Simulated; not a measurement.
**Single-point calculation, with input and output: GaAs**

System: GaAs (slab, 6 atoms in the cell).
Method: DFT, PBE, plane waves, PAW, PAW set soft_1, no spin polarisation.

The structure derives from an entry of the Crystallography Open Database. Figures and captions count atoms from 1; the log counts them from 0 in places.

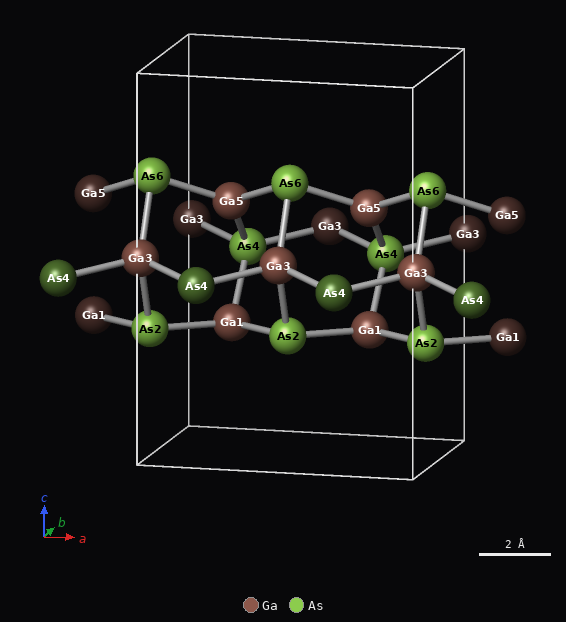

Figure 1. The input geometry (ball-and-stick view of the 2 × 1 repeat of the cell, with the vacuum cut short, seen slightly off an axis; neighbours outside the cell are drawn fainter; atoms are numbered from 1 in the order of the input). An atom can appear more than once, as a periodic image. Near neighbours in the periodic cell (some may lie outside the picture): Ga has 3 As at 2.48 to 2.57 Å; As has 3 Ga at 2.48 to 2.50 Å; Ga has 4 As at 2.50 to 2.53 Å; As has 4 Ga at 2.51 to 2.57 Å.

Key numbers:

```tsv
quantity	value
outcome	converged
electrons treated	84
free energy	−25917.5115 eV
Fermi energy	−1.161 eV
gap on the k-point mesh	0.56 eV
largest force (length of the vector)	1.132 eV/Å
hardware	4 threads of Arm Neoverse V1, 24 GiB of memory available, shared host
wall time	11 s (CPU time 42 s)
peak memory	0.93 GiB
```

Remarks:

Settings chosen away from the usual ones: basis.ecutrho_ratio set to 4; kpoints.mp_grid.shift set to [0.5, 0.5, 0.0]; basis.ecutwfc removed.

Input file:
```yaml
crystal:
  lattice:
    - [4.0629609257, 0.0, 0.0]
    - [0.0, 5.7458944445, 0.0]
    - [0.0, 0.0, 19.892442258]
  atoms:
    - { symbol: Ga, position: [0.5, 0.5, 0.201081393] }
    - { symbol: As, position: [0.0, 0.25, 0.201081393] }
    - { symbol: Ga, position: [0.0, 0.0635978709, 0.3146195193] }
    - { symbol: As, position: [0.5, 0.8095619862, 0.2945554352] }
    - { symbol: Ga, position: [0.5, 0.4877934284, 0.3796180935] }
    - { symbol: As, position: [0.0, 0.2894090607, 0.421890995] }
basis:
  ecutrho_ratio: 4
kpoints:
  mp_grid: { grid: [7, 5, 1], shift: [0.5, 0.5, 0.0] }
hamiltonian:
  xc: pbe
  pseudopotentials: { kind: paw, paw: { folder: soft_1 } }
scf:
  occupations: { method: gaussian, width: 0.05 }
output:
  forces: true
  eigenvalues: true
efield:
  axis: 3
  dipole_correction: true
  ramp_width: 0.04
```

Run as:
```bash
dft run input.yaml --threads 4 --pin off --max-ram 12288MiB --backend cpu --events-out ev --progress --plain --runs-dir out
```

The program's output:
```
Engine: dft, aarch64-unknown-linux-gnu
Pseudopotentials: kind: paw
Pseudopotential: Ga, paw, valence charge 13, recommended cutoff 420 eV (normal), [file]
Pseudopotential: As, paw, valence charge 15, recommended cutoff 420 eV (normal), [file]
Functional definition: PBE
  parameter kappa = 0.804
  parameter beta = 0.06672455060314922
  exchange = pbe_x(kappa = kappa, mu = beta*pi^2/3)
  correlation = pbe_c(beta = beta)
Crystal: 6 atoms, lattice volume = 464.396 Å³
Basis set: ecut = 420 eV, 9113 PW (Γ), exchange–correlation on 60×80×270 points (8 copies of the dense FFT grid, shifted against one another)
Bands: 51, of which v1, the nominal top of the filled ones, is band 42 counted from 1 (41 counted from 0)
Symmetry: 2 space group operations
Space group: Pm (ITA 6), of the structure as read, at distance tolerance 7.7e-5 Å
k-points: 12 of 35 (time reversal used)
Non-local potential: Ga, projectors of the file, l = 0: 2, l = 1: 2, l = 2: 3, l = 3: 1
Non-local potential: As, projectors of the file, l = 0: 2, l = 1: 2, l = 2: 3, l = 3: 1
PAW form: soft (Blöchl's): semilocal exchange-correlation on the pseudo side does not see the compensation charge
PAW one-centre angular grid: Ga, 590 points (default); XC on 64 Gauss nodes
PAW one-centre angular grid: As, 590 points (default); XC on 64 Gauss nodes
Initial density: superposition of atomic densities (neutral atoms: chi_scale 0, normalization atom)
Initial wavefunctions: pseudopotential atomic-orbital guess
Functional: x = pbe(κ = 0.804, μ = 0.2195149727645171), c = pbe(β = 0.06672455060314922)
SCF iter   1: F=—  HF=-25918.332345 eV  |F-HF|=—  |Δ(HF+E_count)|=         —  Δρ=2.06e-2  dr2=3.14e0  ethr=3.10e-3  p=-0.000 e·Å  D=-1.03e-6 V/Å  ΔV_dip=0.00 eV  dr2_dipole=1.42e-2  V_vac-E_F(+/−)=5.93/5.93 eV  ⟨swp⟩=7.2  Hψ=2391  notcnv=0
efield: sawtooth ramp at fractional position 0.7915 (placed from the atoms, in the widest stretch of the axis that holds none; the zero of the levels goes with the place), width 0.0400; the density the first Hamiltonian is built on has a dipole p = -0.000 e·Å; the dipole correction subtracts the counter field D = -1.03e-6 V/Å, which shifts the + side's vacuum level by +0.00 eV against the − side's; the planar-averaged density in the ramp window peaks in size at 1.9e-6 e/Å³
preconditioner: auto → Resta (q_TF=auto, 2.052 Å⁻¹)  ε∞=1.9  [insulator: Δε(μ)=1.181 eV  Ē_g=13.427 eV  σ=0.050 eV  W_gap=1.00  n_scr=72 (ndim 8)  ℏωp=12.7 eV  f_vac=0.624  D(μ)=0.00/eV (n_scr^D=0)  ε∞_Penn≈1.9  vacuum switching on, ρ_ref=1.3e-2 e/Å³]
SCF iter   2: F=—  HF=-25917.569840 eV  |F-HF|=—  |Δ(HF+E_count)|=   7.63e-1  Δρ=9.71e-3  dr2=4.35e-1  ethr=3.10e-3  p=-0.085 e·Å  D=-3.33e-2 V/Å  ΔV_dip=0.66 eV  dr2_dipole=3.92e-2  V_vac-E_F(+/−)=5.63/4.96 eV  ⟨swp⟩=3.0  Hψ=947  notcnv=0  defer=45
SCF iter   3: F=—  HF=-25917.575047 eV  |F-HF|=—  |Δ(HF+E_count)|=   5.21e-3  Δρ=4.91e-3  dr2=5.28e-1  ethr=5.18e-4  p=0.061 e·Å  D=2.40e-2 V/Å  ΔV_dip=-0.48 eV  dr2_dipole=1.85e-1  V_vac-E_F(+/−)=4.73/5.21 eV  ⟨swp⟩=4.1  Hψ=952  notcnv=0  defer=45
SCF iter   4: F=—  HF=-25917.545186 eV  |F-HF|=—  |Δ(HF+E_count)|=   2.99e-2  Δρ=2.94e-3  dr2=2.83e-1  ethr=5.18e-4  p=-0.105 e·Å  D=-4.09e-2 V/Å  ΔV_dip=0.81 eV  dr2_dipole=1.05e-1  V_vac-E_F(+/−)=5.42/4.60 eV  ⟨swp⟩=3.2  Hψ=830  notcnv=0  defer=45
SCF iter   5: F=—  HF=-25917.514347 eV  |F-HF|=—  |Δ(HF+E_count)|=   3.08e-2  Δρ=1.40e-3  dr2=3.55e-2  ethr=3.37e-4  p=-0.059 e·Å  D=-2.28e-2 V/Å  ΔV_dip=0.45 eV  dr2_dipole=1.20e-2  V_vac-E_F(+/−)=5.16/4.70 eV  ⟨swp⟩=2.6  Hψ=667  notcnv=0  defer=45
SCF iter   6: F=—  HF=-25917.511398 eV  |F-HF|=—  |Δ(HF+E_count)|=   2.95e-3  Δρ=3.25e-4  dr2=1.56e-3  ethr=4.22e-5  p=-0.040 e·Å  D=-1.56e-2 V/Å  ΔV_dip=0.31 eV  dr2_dipole=4.64e-4  V_vac-E_F(+/−)=5.03/4.72 eV  ⟨swp⟩=2.0  Hψ=663  notcnv=0  defer=45
SCF iter   7: F=—  HF=-25917.511455 eV  |F-HF|=—  |Δ(HF+E_count)|=   5.62e-5  Δρ=9.35e-5  dr2=4.45e-5  ethr=1.86e-6  p=-0.036 e·Å  D=-1.41e-2 V/Å  ΔV_dip=0.28 eV  dr2_dipole=3.77e-6  V_vac-E_F(+/−)=5.01/4.72 eV  ⟨swp⟩=2.0  Hψ=639  notcnv=0  defer=45
SCF iter   8: F=—  HF=-25917.511518 eV  |F-HF|=—  |Δ(HF+E_count)|=   6.30e-5  Δρ=2.65e-5  dr2=9.23e-6  ethr=5.29e-8  p=-0.036 e·Å  D=-1.41e-2 V/Å  ΔV_dip=0.28 eV  dr2_dipole=2.76e-7  V_vac-E_F(+/−)=5.01/4.73 eV  ⟨swp⟩=2.0  Hψ=893  notcnv=0  defer=45
SCF iter   9: F=—  HF=-25917.511519 eV  |F-HF|=—  |Δ(HF+E_count)|=   1.23e-6  Δρ=1.35e-5  dr2=1.50e-6  ethr=1.10e-8  p=-0.036 e·Å  D=-1.40e-2 V/Å  ΔV_dip=0.28 eV  dr2_dipole=2.95e-8  V_vac-E_F(+/−)=5.00/4.73 eV  ⟨swp⟩=2.0  Hψ=895  notcnv=0  defer=45
SCF iter  10: F=-25917.511519 eV  HF=-25917.511519 eV  |F-HF|=5.47e-8  |Δ(HF+E_count)|=   3.09e-7  Δρ=4.12e-6  dr2=6.84e-8  ethr=1.19e-10  p=-0.036 e·Å  D=-1.40e-2 V/Å  ΔV_dip=0.28 eV  dr2_dipole=3.19e-11  V_vac-E_F(+/−)=5.00/4.73 eV  ⟨swp⟩=13.9  Hψ=3365  notcnv=0
SCF 1 converged in 10 iterations: F = -25917.511519 eV  dr2 = 6.84e-8
  greatest PAW one-centre occupation: 0.999 electrons in one spin orbital (limit 2), on the As atom at site 5 (counted from 0), in its partial waves of l = 2
```

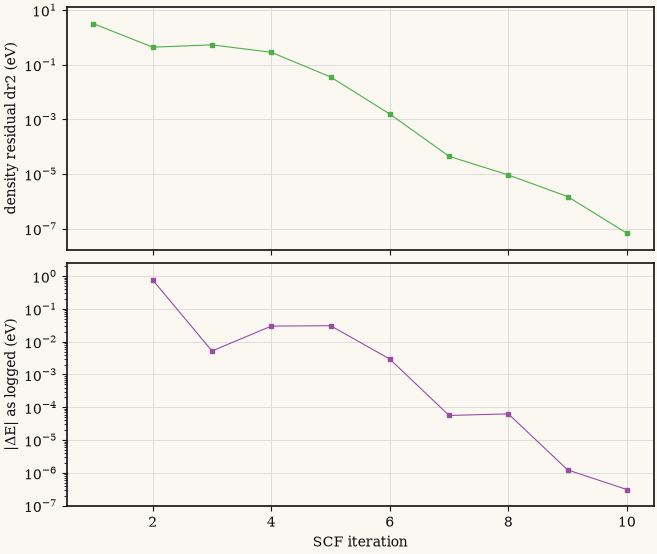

Figure 2. Convergence of the self-consistent field: density residual dr2 and size of the energy change against the SCF iteration. The residual falls almost steadily, with no more than small rises.

```
SCF converged after 10 iterations
Free energy (F): -25917.511519 eV
Harris-Foulkes:  -25917.511519 eV  (|F-HF|=5.47e-8)
Internal energy: -25917.511519 eV  (E = F + TS)
E sigma→0 (E₀):  -25917.511519 eV
Fermi energy:    -1.161460 eV
Dipole field:    D = -0.014023 V/Å  (p = -0.035990 e·Å, saw-weighted, corrected)
Work function:   Φ+ = 5.0044 eV   Φ− = 4.7255 eV
Levels:          The Fermi level and band energies are counted from a zero that moves with the ramp; work functions are not
--- Per-component energies (eV) ---
  E_band       = -1694.356266
  E_kinetic    = 619.525337
  E_local      = -56784.860904  (includes V_loc(G=0)·N_el)
  E_nonlocal   = -1464.544967
  E_hartree    = 28930.644699
  E_xc         = -397.235291
  E_vxc        = -383.258209  (∫ρ·V_xc dr)
  E_paw        = -12006.161969  (= ΣΔE_a)
  E_vpaw       = -1542.280626  (= ΣTr[D̂ρ^β])
  E_aug_tail   = -0.000635  (compensation charges beyond the density's cutoff)
  E_efield     = 0.000252  (sawtooth field / dipole correction)
  E_vefield    = -0.212278  (∫n·V_field dr)
  E_ewald      = 15185.121959
  E_smearing   = -0.000000  (= −TS)
  E_closure    = -0.000000  (closes the sum)
  Σ components = -25917.511519   (vs F -25917.511519, Δ=0.00e0)
--- Forces (eV/Å), atoms counted from 1 ---
  atom   1  Ga     0.00000000    -0.44475096     1.04071083
  atom   2  As    -0.00000000     0.43434160    -1.03960355
  atom   3  Ga     0.00000000     0.01494191    -0.00205327
  atom   4  As     0.00000000    -0.00175554    -0.00037822
  atom   5  Ga    -0.00000000     0.00724717    -0.00547395
  atom   6  As    -0.00000000    -0.00999337     0.00679542
  max |Σ_I F_I| component: 3.08e-5 eV/Å
--- Band table (eV; the first three rows and the last of 12) ---
  k-point 0: bands = ["-36.3276", "-36.3174", "-36.3166", "-36.3039", "-36.3022", "-35.9173", "-35.9089", "-35.8824", "-35.8651", "-35.8565", "-35.8177", "-35.8169", "-35.7353", "-35.7280", "-35.7028", "-16.0403", "-15.9839", "-15.9701", "-15.9466", "-15.9248", "-15.9069", "-15.8753", "-15.8547", "-15.8355", "-15.8185", "-15.7317", "-15.6852", "-15.6764", "-15.6451", "-15.6434", "-12.7556", "-11.5898", "-11.0290", "-7.1007", "-5.6152", "-4.6254", "-3.5071", "-3.2329", "-2.4804", "-2.2172", "-1.8741", "-1.4489", "-0.1362", "0.7328", "1.3177", "1.7894", "2.1210", "2.7649", "3.1557", "3.4134", "3.6031"]
  k-point 1: bands = ["-36.3276", "-36.3174", "-36.3166", "-36.3039", "-36.3022", "-35.9173", "-35.9089", "-35.8824", "-35.8651", "-35.8565", "-35.8177", "-35.8169", "-35.7353", "-35.7280", "-35.7028", "-16.0418", "-15.9837", "-15.9709", "-15.9458", "-15.9247", "-15.9070", "-15.8742", "-15.8537", "-15.8345", "-15.8186", "-15.7346", "-15.6866", "-15.6773", "-15.6448", "-15.6428", "-12.5159", "-11.6181", "-11.3876", "-6.7838", "-5.9544", "-4.8813", "-3.0610", "-2.9097", "-2.4232", "-2.2598", "-1.8071", "-1.6007", "-0.0692", "0.7322", "1.0387", "1.7903", "2.0934", "2.6756", "3.5858", "3.7184", "3.7951"]
  k-point 2: bands = ["-36.3276", "-36.3174", "-36.3166", "-36.3039", "-36.3022", "-35.9173", "-35.9089", "-35.8824", "-35.8651", "-35.8565", "-35.8177", "-35.8169", "-35.7353", "-35.7280", "-35.7028", "-16.0428", "-15.9835", "-15.9713", "-15.9453", "-15.9246", "-15.9071", "-15.8735", "-15.8530", "-15.8339", "-15.8187", "-15.7363", "-15.6875", "-15.6779", "-15.6446", "-15.6424", "-12.1764", "-11.9426", "-11.4819", "-6.5394", "-6.1645", "-5.0561", "-2.8577", "-2.5352", "-2.5076", "-2.3157", "-1.8447", "-1.4443", "-0.3295", "0.5534", "1.1599", "1.9256", "2.1176", "2.8098", "3.6635", "3.7061", "4.0782"]
  k-point 11: bands = ["-36.3274", "-36.3174", "-36.3169", "-36.3030", "-36.3025", "-35.9164", "-35.9092", "-35.8827", "-35.8651", "-35.8563", "-35.8173", "-35.8169", "-35.7353", "-35.7283", "-35.7025", "-16.0222", "-15.9703", "-15.9653", "-15.9414", "-15.9404", "-15.9385", "-15.9041", "-15.8418", "-15.8414", "-15.8011", "-15.7280", "-15.6993", "-15.6682", "-15.6542", "-15.6363", "-11.4690", "-11.1404", "-10.7238", "-7.5236", "-6.9706", "-6.9434", "-3.7264", "-3.5778", "-3.3846", "-3.2137", "-1.8601", "-1.5501", "-0.8840", "1.3569", "1.5545", "1.9610", "2.4212", "3.7713", "3.9216", "4.1700", "4.5003"]
```

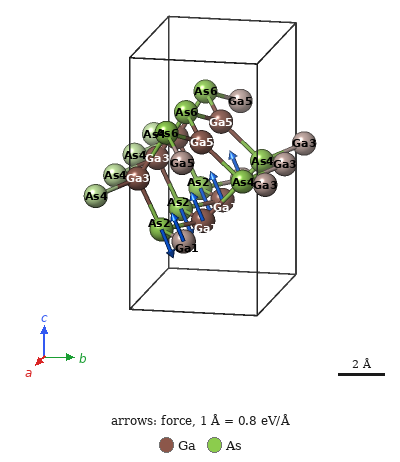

Figure 3. Forces on the atoms as blue arrows (ball-and-stick view of the 2 × 1 repeat of the cell, with the vacuum cut short, seen slightly off an axis; neighbours outside the cell are drawn fainter; atoms are numbered from 1 in the order of the input); the smallest are left out. The largest act on Ga1 (1.13 eV/Å); As2 (1.13 eV/Å). The geometry is not a stationary point of this energy.

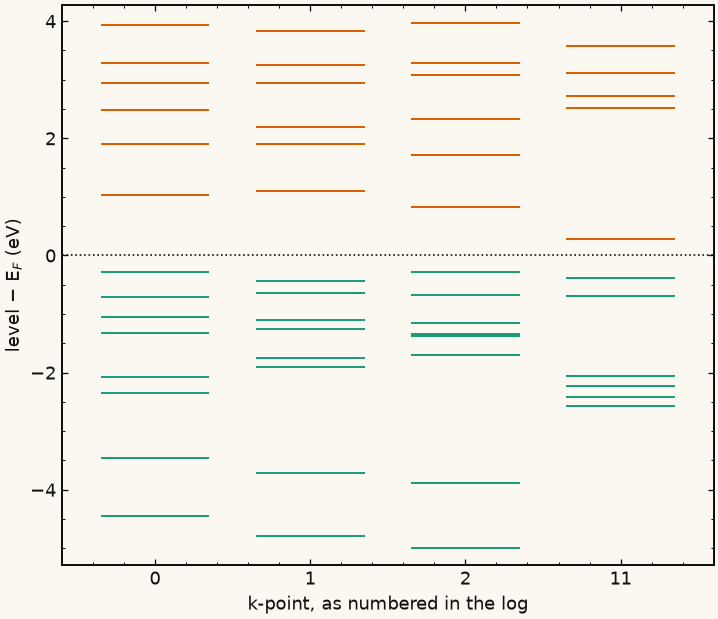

Figure 4. Kohn–Sham levels near the Fermi level (dotted) at the few k-points that the log prints; levels within 0.02 eV of each other stand side by side. Among these points the highest filled and lowest empty levels are 0.56 eV apart, which is the gap on the mesh.
